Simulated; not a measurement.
**Ge$_{4}$H$_{10}$O: geometry relaxation**

- system: Ge$_{4}$H$_{10}$O
- method: RKS PBE0-D4/def2-TZVP

Figures and captions count atoms from 1; the log counts them from 0 in places.

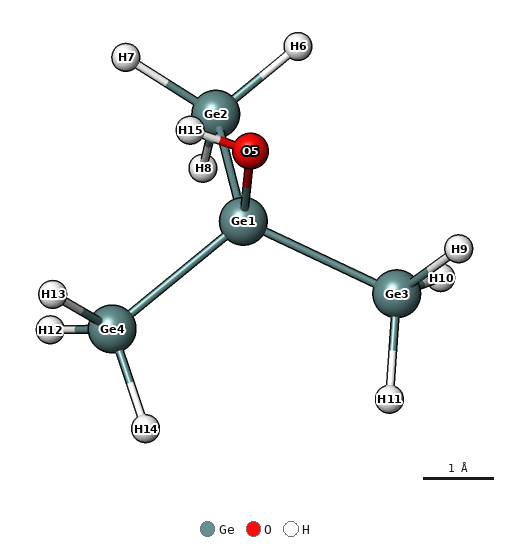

*The input geometry (ball-and-stick view, seen at a tilt; atoms are numbered from 1 in the order of the input). Sticks mark near contacts.*

Bond lengths as drawn: Ge–Ge 2.43 to 2.44 Å, Ge–H 1.54 to 1.55 Å, Ge–O 1.80 Å and H–O 0.96 Å.

**Input file**
```yaml
crystal:
  periodic: [false, false, false]
  atoms:
    - {symbol: Ge, position_ang: [-0.215361, -0.496083, -0.496752]}
    - {symbol: Ge, position_ang: [1.915334, -1.094194, 0.539722]}
    - {symbol: Ge, position_ang: [-0.013822, 1.429960, -1.968917]}
    - {symbol: Ge, position_ang: [-1.977322, -0.351115, 1.188710]}
    - {symbol: O, position_ang: [-0.636601, -1.832745, -1.633036]}
    - {symbol: H, position_ang: [3.051752, -1.171081, -0.492459]}
    - {symbol: H, position_ang: [1.812571, -2.443441, 1.273552]}
    - {symbol: H, position_ang: [2.331251, -0.043124, 1.599426]}
    - {symbol: H, position_ang: [-0.087854, 0.931470, -3.420203]}
    - {symbol: H, position_ang: [1.331880, 2.136649, -1.743239]}
    - {symbol: H, position_ang: [-1.152384, 2.427506, -1.708559]}
    - {symbol: H, position_ang: [-1.390045, -0.259507, 2.606358]}
    - {symbol: H, position_ang: [-2.817508, -1.640940, 1.095963]}
    - {symbol: H, position_ang: [-2.895322, 0.855495, 0.943428]}
    - {symbol: H, position_ang: [-0.961945, -2.609682, -1.172007]}
basis:
  gaussian: {orbitals: def2-TZVP}
hamiltonian: {xc: pbe0, dispersion: d4}
relax: {f_tol: 0.005, max_steps: 200}
```

Launch command:
```bash
dft run in.yaml --threads 4 --pin off --events-out ev --progress --plain --max-ram 66560MiB --backend cuda --devices 0, --max-vram 37GiB
```

**Output**
```
Functional definition: PBE0
  name "PBE0"
  cite "Adamo & Barone, J. Chem. Phys. 110, 6158 (1999) doi:10.1063/1.478522"
  cite "Perdew, Burke & Ernzerhof, Phys. Rev. Lett. 77, 3865 (1996) doi:10.1103/PhysRevLett.77.3865"
  parent pbe
  parameter a = 0.25
  parameter kappa = 0.804
  parameter beta = 0.06672455060314922
  exchange = (1 - a)*pbe_x(kappa = kappa, mu = beta*pi^2/3) + a*exact_x
  correlation = pbe_c(beta = beta)
2195 factors; their error is unknown
mean field evaluation 1: about -228247.7504 eV, gradient 6.1e1 eV
mean field evaluation 2: about -228227.4458 eV, gradient 1.2e2 eV
mean field evaluation 4: about -228253.0557 eV, gradient 5.9e0 eV
mean field evaluation 8: about -228253.0891 eV, gradient 8.1e-2 eV
mean field evaluation 16: about -228254.1687 eV, gradient 1.2e-4 eV
mean field -228254.16866260 eV, -8388.1859821181 hartree, gradient 3.8e-5 eV, S^2 0.000000; 0 other end points of the search recorded, 0 dependent functions left out
the calculation of the forces begins
reference -228254.16870654 eV, -8388.1859837328 hartree; 73, 73 occupied and 210, 210 virtual orbitals, 2195 factors
relax step   1: F+E_penalty+E_count = -228254.52397580 eV  Δ(F+E_penalty+E_count) = +0.000e0 eV  max|allowed force component| = 2.031e-1 eV/Å  Δτ_max = 0.0000 Å  (29 SCF iters, accepted)
these checks for a lower state are left out or cut short: starts, cluster_reference, orbital_swaps, neighbouring_geometries, increment
2195 factors; their error is unknown
mean field -228254.14828198 eV, -8388.1852331441 hartree, gradient 1.8e-5 eV, S^2 0.000000; 0 other end points of the search recorded, 0 dependent functions left out
[... from here on the field's lines of each further geometry are left out, up to the last ...]
relax step   2: F+E_penalty+E_count = -228254.50415199 eV  Δ(F+E_penalty+E_count) = +1.982e-2 eV  max|allowed force component| = 5.859e-1 eV/Å  Δτ_max = 0.1465 Å  (31 SCF iters, rejected (line search))
relax step   3: F+E_penalty+E_count = -228254.52946855 eV  Δ(F+E_penalty+E_count) = -5.493e-3 eV  max|allowed force component| = 2.683e-1 eV/Å  Δτ_max = 0.0712 Å  (31 SCF iters, accepted)
relax step   4: F+E_penalty+E_count = -228254.53528966 eV  Δ(F+E_penalty+E_count) = -5.821e-3 eV  max|allowed force component| = 3.800e-2 eV/Å  Δτ_max = 0.1000 Å  (31 SCF iters, accepted)
relax step   5: F+E_penalty+E_count = -228254.54019851 eV  Δ(F+E_penalty+E_count) = -4.909e-3 eV  max|allowed force component| = 2.769e-2 eV/Å  Δτ_max = 0.0950 Å  (31 SCF iters, accepted)
relax step   6: F+E_penalty+E_count = -228254.54011134 eV  Δ(F+E_penalty+E_count) = +8.718e-5 eV  max|allowed force component| = 3.375e-1 eV/Å  Δτ_max = 0.1957 Å  (30 SCF iters, rejected (line search))
relax step   7: F+E_penalty+E_count = -228254.54181244 eV  Δ(F+E_penalty+E_count) = -1.614e-3 eV  max|allowed force component| = 9.058e-2 eV/Å  Δτ_max = 0.0978 Å  (29 SCF iters, accepted)
relax step   8: F+E_penalty+E_count = -228254.54683518 eV  Δ(F+E_penalty+E_count) = -5.023e-3 eV  max|allowed force component| = 9.685e-2 eV/Å  Δτ_max = 0.0964 Å  (31 SCF iters, accepted)
relax step   9: F+E_penalty+E_count = -228254.54891160 eV  Δ(F+E_penalty+E_count) = -2.076e-3 eV  max|allowed force component| = 1.138e-1 eV/Å  Δτ_max = 0.0519 Å  (31 SCF iters, accepted)
relax step  10: F+E_penalty+E_count = -228254.55177045 eV  Δ(F+E_penalty+E_count) = -2.859e-3 eV  max|allowed force component| = 1.428e-1 eV/Å  Δτ_max = 0.0756 Å  (31 SCF iters, accepted)
relax step  11: F+E_penalty+E_count = -228254.55458261 eV  Δ(F+E_penalty+E_count) = -2.812e-3 eV  max|allowed force component| = 1.795e-1 eV/Å  Δτ_max = 0.1120 Å  (31 SCF iters, accepted)
relax step  12: F+E_penalty+E_count = -228254.55840606 eV  Δ(F+E_penalty+E_count) = -3.823e-3 eV  max|allowed force component| = 1.428e-1 eV/Å  Δτ_max = 0.0559 Å  (31 SCF iters, accepted)
relax step  13: F+E_penalty+E_count = -228254.56309883 eV  Δ(F+E_penalty+E_count) = -4.693e-3 eV  max|allowed force component| = 9.020e-2 eV/Å  Δτ_max = 0.0723 Å  (31 SCF iters, accepted)
relax step  14: F+E_penalty+E_count = -228254.56603152 eV  Δ(F+E_penalty+E_count) = -2.933e-3 eV  max|allowed force component| = 1.676e-1 eV/Å  Δτ_max = 0.1122 Å  (31 SCF iters, accepted)
relax step  15: F+E_penalty+E_count = -228254.56827903 eV  Δ(F+E_penalty+E_count) = -2.248e-3 eV  max|allowed force component| = 1.267e-1 eV/Å  Δτ_max = 0.1129 Å  (31 SCF iters, accepted)
relax step  16: F+E_penalty+E_count = -228254.57015757 eV  Δ(F+E_penalty+E_count) = -1.879e-3 eV  max|allowed force component| = 9.567e-2 eV/Å  Δτ_max = 0.0413 Å  (32 SCF iters, accepted)
relax step  17: F+E_penalty+E_count = -228254.57208437 eV  Δ(F+E_penalty+E_count) = -1.927e-3 eV  max|allowed force component| = 3.721e-2 eV/Å  Δτ_max = 0.0299 Å  (32 SCF iters, accepted)
relax step  18: F+E_penalty+E_count = -228254.57334287 eV  Δ(F+E_penalty+E_count) = -1.258e-3 eV  max|allowed force component| = 5.860e-2 eV/Å  Δτ_max = 0.0744 Å  (31 SCF iters, accepted)
relax step  19: F+E_penalty+E_count = -228254.57400428 eV  Δ(F+E_penalty+E_count) = -6.614e-4 eV  max|allowed force component| = 7.531e-2 eV/Å  Δτ_max = 0.0998 Å  (31 SCF iters, accepted)
relax step  20: F+E_penalty+E_count = -228254.57448548 eV  Δ(F+E_penalty+E_count) = -4.812e-4 eV  max|allowed force component| = 5.923e-2 eV/Å  Δτ_max = 0.0182 Å  (32 SCF iters, accepted)
relax step  21: F+E_penalty+E_count = -228254.57483860 eV  Δ(F+E_penalty+E_count) = -3.531e-4 eV  max|allowed force component| = 1.980e-2 eV/Å  Δτ_max = 0.0256 Å  (32 SCF iters, accepted)
relax step  22: F+E_penalty+E_count = -228254.57499715 eV  Δ(F+E_penalty+E_count) = -1.585e-4 eV  max|allowed force component| = 1.494e-2 eV/Å  Δτ_max = 0.0312 Å  (32 SCF iters, accepted)
relax step  23: F+E_penalty+E_count = -228254.57503075 eV  Δ(F+E_penalty+E_count) = -3.360e-5 eV  max|allowed force component| = 2.459e-2 eV/Å  Δτ_max = 0.0356 Å  (32 SCF iters, accepted)
relax step  24: F+E_penalty+E_count = -228254.57506070 eV  Δ(F+E_penalty+E_count) = -2.995e-5 eV  max|allowed force component| = 1.898e-2 eV/Å  Δτ_max = 0.0028 Å  (24 SCF iters, accepted)
relax step  25: F+E_penalty+E_count = -228254.57507082 eV  Δ(F+E_penalty+E_count) = -1.012e-5 eV  max|allowed force component| = 9.540e-3 eV/Å  Δτ_max = 0.0019 Å  (21 SCF iters, accepted)
relax step  26: F+E_penalty+E_count = -228254.57507918 eV  Δ(F+E_penalty+E_count) = -8.362e-6 eV  max|allowed force component| = 6.513e-3 eV/Å  Δτ_max = 0.0077 Å  (25 SCF iters, accepted)
relax step  27: F+E_penalty+E_count = -228254.57508207 eV  Δ(F+E_penalty+E_count) = -2.884e-6 eV  max|allowed force component| = 7.738e-3 eV/Å  Δτ_max = 0.0046 Å  (24 SCF iters, accepted)
relax step  28: F+E_penalty+E_count = -228254.57508399 eV  Δ(F+E_penalty+E_count) = -1.921e-6 eV  max|allowed force component| = 5.186e-3 eV/Å  Δτ_max = 0.0021 Å  (24 SCF iters, accepted)
the calculation of the forces begins
reference -228254.21877977 eV, -8388.1878238902 hartree; 73, 73 occupied and 210, 210 virtual orbitals, 2195 factors
relax step  29: F+E_penalty+E_count = -228254.57508555 eV  Δ(F+E_penalty+E_count) = -1.568e-6 eV  max|allowed force component| = 1.317e-3 eV/Å  Δτ_max = 0.0016 Å  (20 SCF iters, accepted)
2195 factors; their error is unknown
mean field evaluation 224: about -228254.2187 eV, gradient 3.8e-5 eV
```

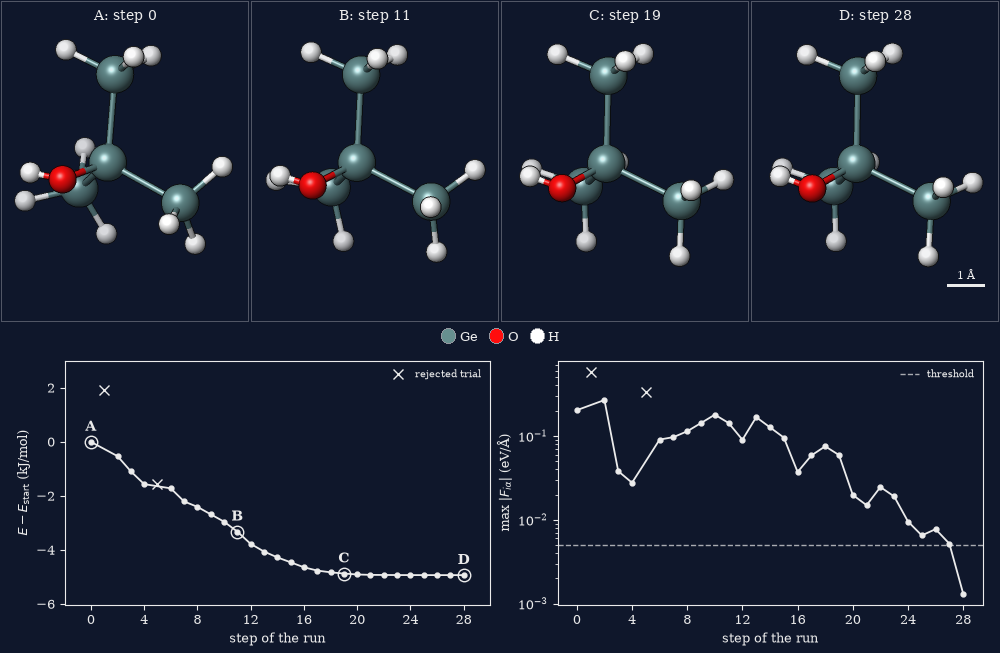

*Frames of the relaxation (ball-and-stick view, seen at a tilt) above the curves, on which the letters mark them (the first geometry is step 0 here and step 1 in the log).*

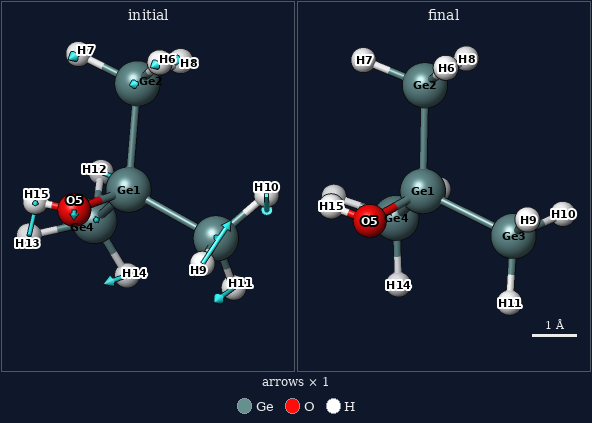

*Before (left) and after (right) the relaxation, at one scale (ball-and-stick view, seen at a tilt). The teal arrows give the displacements, at true length.*

The largest move after the best rigid fit is that of H9, 1.22 Å. By element the largest moves are H 1.22 Å, Ge 0.26 Å, O 0.26 Å. Distances before and after: Ge2–H8 1.549 → 1.538 Å, Ge1–Ge3 2.433 → 2.426 Å, Ge1–Ge2 2.444 → 2.439 Å. Among the angles that change: Ge3–Ge1–Ge4 115.5° → 112.2°, Ge2–Ge1–O5 106.8° → 109.1°, Ge1–Ge3–H9 108.1° → 110.4°. The energy falls by 4.93 kJ/mol in 28 geometry steps. Largest force component: 0.2 eV/Å at the start, 0.0013 eV/Å at the end. The line search rejected the trial steps at points 1, 5 (counted from 0) and went back. (Atoms are counted from 1 in the order of the input.)

```
mean field -228254.21873484 eV, -8388.1878222389 hartree, gradient 5.8e-5 eV, S^2 0.000000; 1 other end points of the search recorded, 0 dependent functions left out
the calculation of the forces begins
reference -228254.21877977 eV, -8388.1878238902 hartree; 73, 73 occupied and 210, 210 virtual orbitals, 2195 factors
Total energy: -228254.57513049 eV, -8388.2009195376 hartree
Atom 0 at    -0.256448    -0.526369    -0.521094 Å, force    -0.000713    -0.001317    -0.000682 eV/Å
Atom 1 at     1.868507    -1.316816     0.376743 Å, force     0.000023     0.000182     0.000174 eV/Å
Atom 2 at     0.006677     1.479344    -1.860039 Å, force     0.000310    -0.000007     0.000405 eV/Å
Atom 3 at    -1.884310    -0.229281     1.269981 Å, force     0.000265     0.000145     0.000318 eV/Å
Atom 4 at    -0.887319    -1.738644    -1.696622 Å, force     0.000331     0.000464     0.000521 eV/Å
Atom 5 at     2.929624    -1.414384    -0.731399 Å, force     0.000068    -0.000008     0.000016 eV/Å
Atom 6 at     1.685248    -2.709808     1.006895 Å, force    -0.000042     0.000085    -0.000127 eV/Å
Atom 7 at     2.370377    -0.352198     1.465127 Å, force     0.000017    -0.000025    -0.000040 eV/Å
Atom 8 at     1.004187     1.232471    -3.001817 Å, force    -0.000334     0.000399     0.000152 eV/Å
Atom 9 at     0.546170     2.605185    -0.960880 Å, force    -0.000142    -0.000352    -0.000684 eV/Å
Atom 10 at    -1.345874     1.913644    -2.444482 Å, force     0.000238    -0.000120    -0.000043 eV/Å
Atom 11 at    -1.321396     0.724019     2.338288 Å, force     0.000064    -0.000204     0.000103 eV/Å
Atom 12 at    -2.184174    -1.584953     1.935769 Å, force    -0.000133    -0.000242    -0.000101 eV/Å
Atom 13 at    -3.198974     0.352196     0.725073 Å, force    -0.000159     0.000309    -0.000214 eV/Å
Atom 14 at    -1.037672    -2.595239    -1.289555 Å, force     0.000207     0.000691     0.000202 eV/Å
Dipole moment:     0.032351    -0.062272     0.211313 e Å
```

**Trajectory as extended XYZ (Å, eV, eV/Å), 7 of the 29 frames kept, from step=1 to step=29**
```
15
Properties=species:S:1:pos:R:3:forces:R:3 step=1 energy=-228254.52398
Ge   -0.2154   -0.4961   -0.4968    0.1524  -0.1228   0.0342
Ge    1.9153   -1.0942    0.5397    0.1019   0.1809   0.2031
Ge   -0.0138    1.4300   -1.9689   -0.0226  -0.0523  -0.0318
Ge   -1.9773   -0.3511    1.1887   -0.0175  -0.0422  -0.0394
O    -0.6366   -1.8327   -1.6330   -0.0607   0.0373  -0.0302
H     3.0518   -1.1711   -0.4925   -0.0303  -0.0361  -0.0540
H     1.8126   -2.4434    1.2736   -0.0364  -0.0423  -0.0479
H     2.3313   -0.0431    1.5994   -0.0913  -0.0518  -0.1070
H    -0.0879    0.9315   -3.4202    0.0025   0.0187   0.0206
H     1.3319    2.1366   -1.7432    0.0014   0.0151   0.0203
H    -1.1524    2.4275   -1.7086   -0.0062   0.0276  -0.0020
H    -1.3900   -0.2595    2.6064    0.0094   0.0253   0.0048
H    -2.8175   -1.6409    1.0960    0.0091   0.0271   0.0101
H    -2.8953    0.8555    0.9434   -0.0208   0.0145   0.0124
H    -0.9619   -2.6097   -1.1720    0.0091   0.0011   0.0068
15
Properties=species:S:1:pos:R:3:forces:R:3 step=6 energy=-228254.54011 accepted=F
Ge   -0.2285   -0.5455   -0.5240   -0.0212  -0.0614  -0.0457
Ge    1.8964   -1.1622    0.5013    0.0162   0.0215   0.0043
Ge   -0.0100    1.4404   -1.9119    0.0556   0.0627  -0.0795
Ge   -1.9478   -0.3115    1.1942   -0.1123  -0.0354   0.1242
O    -0.7516   -1.8175   -1.6950   -0.0224  -0.2430   0.1937
H     3.0084   -1.2830   -0.5530    0.0039   0.0018  -0.0086
H     1.7733   -2.5068    1.2390   -0.0075  -0.0181   0.0108
H     2.2958   -0.0805    1.5238   -0.0164  -0.0256  -0.0270
H     0.1879    1.0225   -3.3856   -0.0136   0.0495   0.1548
H     1.2174    2.2591   -1.4436   -0.1346  -0.0692  -0.0493
H    -1.2698    2.3234   -1.7882    0.0899  -0.0509  -0.0225
H    -1.3125    0.1360    2.5363   -0.0960  -0.0435  -0.1683
H    -2.6329   -1.6891    1.4099    0.0903   0.2061  -0.0178
H    -3.0200    0.7240    0.7754    0.1107  -0.1321   0.0638
H    -0.9113   -2.6700   -1.2665    0.0573   0.3375  -0.1330
15
Properties=species:S:1:pos:R:3:forces:R:3 step=10 energy=-228254.55177
Ge   -0.2194   -0.5293   -0.5107   -0.0403  -0.0222  -0.0606
Ge    1.9043   -1.1896    0.4890    0.0055   0.0040   0.0076
Ge   -0.0034    1.4488   -1.9074    0.0156   0.0781  -0.0402
Ge   -1.9420   -0.3080    1.2048   -0.0797  -0.0022   0.0858
O    -0.7615   -1.7805   -1.6934   -0.0106  -0.1261   0.1077
H     3.0020   -1.3152   -0.5802   -0.0028  -0.0009   0.0012
H     1.7567   -2.5434    1.2076    0.0039   0.0011  -0.0007
H     2.3334   -0.1316    1.5230   -0.0119  -0.0198  -0.0197
H     0.3071    1.0260   -3.3568   -0.0126   0.0240   0.1071
H     1.1487    2.3295   -1.3773   -0.0785  -0.0401  -0.0325
H    -1.3069    2.2741   -1.8814    0.0841  -0.0496  -0.0088
H    -1.3348    0.2475    2.5123   -0.0467  -0.0290  -0.0859
H    -2.5458   -1.7022    1.5019    0.0592   0.1157  -0.0238
H    -3.0780    0.6324    0.7462    0.0837  -0.0756   0.0302
H    -0.9659   -2.6194   -1.2658    0.0311   0.1428  -0.0675
15
Properties=species:S:1:pos:R:3:forces:R:3 step=15 energy=-228254.56828
Ge   -0.2485   -0.5316   -0.5217    0.0720   0.0573   0.0710
Ge    1.8805   -1.2634    0.4172    0.0103  -0.0182   0.0016
Ge    0.0130    1.4691   -1.8709    0.0356   0.1087  -0.0559
Ge   -1.9135   -0.2695    1.2410    0.0001   0.0003   0.0359
O    -0.8371   -1.7580   -1.6980   -0.0140   0.0451  -0.0964
H     2.9564   -1.3790   -0.6749   -0.0040   0.0010  -0.0072
H     1.7261   -2.6355    1.0991   -0.0103   0.0001  -0.0073
H     2.3550   -0.2516    1.4738    0.0001   0.0147   0.0089
H     0.7271    1.1222   -3.1954   -0.0649   0.0366   0.1267
H     0.8660    2.4989   -1.0912   -0.0903  -0.1058  -0.0760
H    -1.3645    2.0959   -2.1731    0.1024  -0.0384   0.0052
H    -1.3479    0.5787    2.3978   -0.0213  -0.0325  -0.0505
H    -2.3004   -1.6568    1.7947    0.0121   0.0484  -0.0159
H    -3.1764    0.4131    0.6892   -0.0009  -0.0080   0.0196
H    -1.0411   -2.5934   -1.2756   -0.0270  -0.1094   0.0404
15
Properties=species:S:1:pos:R:3:forces:R:3 step=20 energy=-228254.57448
Ge   -0.2538   -0.5279   -0.5221   -0.0106  -0.0445  -0.0112
Ge    1.8705   -1.3046    0.3884    0.0082   0.0057   0.0014
Ge    0.0088    1.4791   -1.8588   -0.0024   0.0309  -0.0241
Ge   -1.8922   -0.2405    1.2606   -0.0055   0.0053  -0.0096
O    -0.8745   -1.7454   -1.7006    0.0035  -0.0163   0.0455
H     2.9333   -1.4108   -0.7172    0.0030  -0.0004  -0.0002
H     1.6945   -2.6902    1.0362   -0.0045  -0.0011  -0.0015
H     2.3672   -0.3240    1.4655   -0.0023  -0.0036  -0.0048
H     0.9278    1.2007   -3.0599   -0.0178   0.0071   0.0228
H     0.6443    2.5797   -0.9881   -0.0166  -0.0299  -0.0148
H    -1.3595    1.9716   -2.3606    0.0329  -0.0113   0.0074
H    -1.3327    0.6982    2.3435   -0.0025  -0.0003  -0.0003
H    -2.2059   -1.6017    1.9086    0.0001   0.0015  -0.0003
H    -3.1974    0.3549    0.7070    0.0016  -0.0023   0.0093
H    -1.0357   -2.5999   -1.2905    0.0129   0.0592  -0.0195
15
Properties=species:S:1:pos:R:3:forces:R:3 step=24 energy=-228254.57506
Ge   -0.2545   -0.5253   -0.5209    0.0005   0.0041   0.0023
Ge    1.8692   -1.3166    0.3790    0.0001  -0.0014  -0.0012
Ge    0.0067    1.4806   -1.8600    0.0027   0.0046  -0.0008
Ge   -1.8854   -0.2310    1.2681    0.0032   0.0004   0.0007
O    -0.8837   -1.7376   -1.6970    0.0021   0.0131  -0.0076
H     2.9299   -1.4191   -0.7290    0.0004   0.0004   0.0001
H     1.6828   -2.7080    1.0120    0.0002   0.0012  -0.0004
H     2.3732   -0.3509    1.4654   -0.0002   0.0007   0.0006
H     0.9913    1.2301   -3.0124   -0.0023  -0.0001   0.0036
H     0.5612    2.6030   -0.9652   -0.0023  -0.0035  -0.0027
H    -1.3495    1.9229   -2.4305    0.0026  -0.0010   0.0011
H    -1.3276    0.7255    2.3362   -0.0001  -0.0005  -0.0003
H    -2.1817   -1.5869    1.9350   -0.0002  -0.0002  -0.0002
H    -3.2009    0.3452    0.7199   -0.0025   0.0013  -0.0003
H    -1.0363   -2.5928   -1.2887   -0.0042  -0.0190   0.0051
15
Properties=species:S:1:pos:R:3:forces:R:3 step=29 energy=-228254.57509
Ge   -0.2564   -0.5264   -0.5211   -0.0007  -0.0013  -0.0007
Ge    1.8685   -1.3168    0.3767    0.0000   0.0002   0.0002
Ge    0.0067    1.4793   -1.8600    0.0003   0.0000   0.0004
Ge   -1.8843   -0.2293    1.2700    0.0003   0.0001   0.0003
O    -0.8873   -1.7386   -1.6966    0.0003   0.0005   0.0005
H     2.9296   -1.4144   -0.7314    0.0001   0.0000   0.0000
H     1.6852   -2.7098    1.0069    0.0000   0.0001  -0.0001
H     2.3704   -0.3522    1.4651    0.0000   0.0000   0.0000
H     1.0042    1.2325   -3.0018   -0.0003   0.0004   0.0002
H     0.5462    2.6052   -0.9609   -0.0001  -0.0004  -0.0007
H    -1.3459    1.9136   -2.4445    0.0002  -0.0001   0.0000
H    -1.3214    0.7240    2.3383    0.0001  -0.0002   0.0001
H    -2.1842   -1.5850    1.9358   -0.0001  -0.0002  -0.0001
H    -3.1990    0.3522    0.7251   -0.0002   0.0003  -0.0002
H    -1.0377   -2.5952   -1.2896    0.0002   0.0007   0.0002
```

**Key numbers**

```tsv
quantity	value
outcome	converged
total energy	−228254.5751 eV
mean-field energy	−228254.2188 eV
dispersion energy	−0.3564 eV
SCF solution under orbital rotations	stable
largest force (length of the vector) at the end	0.002 eV/Å
dipole moment	1.07 D
hardware	4 CPU threads and a GPU, shared host
wall time	93 s (CPU time 2.1 min)
peak memory	1.1 GiB
```

Hardware used: one NVIDIA H100 GPU, with 4 threads of AMD EPYC 7R13. The machine and GPU were shared, and the program was a development build.
